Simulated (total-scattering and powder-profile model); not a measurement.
# How small crystallites broaden the lines of NaSb

NaSb, monoclinic, space group P2₁/c (No. 14), a = 6.800 Å, b = 6.340 Å, c = 12.480 Å and β = 117.6°. The lines were simulated for neutrons of 1.5402 Å with everything equal but the crystallites: large ones, ones of 50 nm and 30 nm, and ones with a microstrain of 0.1 %. The left panel shows the shape that the simulation gives one line, without its neighbours; the right one shows the widths of all lines.

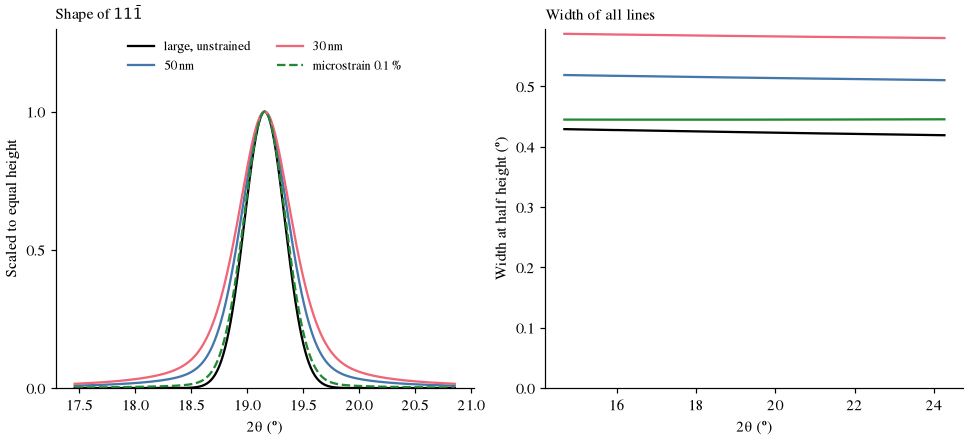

(111̄) at 19.2° is 0.424° wide for large, unstrained crystallites, which is the instrument's share, and 0.584° for crystallites of 30 nm. Scherrer's formula D = 0.9λ/(β cos θ), with the difference of 0.159° as β, gives 51 nm against the 30 nm put in; the two widths don't simply add, since the instrument's part is Gaussian and that of the size Lorentzian. Microstrain, a spread of the lattice constants, broadens lines by 4ε tan θ and so acts most at high angles, while the size broadens them by 1/cos θ, nearly evenly at low angles. That difference tells the two apart.

Measured cost of a run of the study that this comes from (pymatgen, X-ray powder pattern, NaSb): 1.2 s on 1 thread of Arm Neoverse V2, shared host.
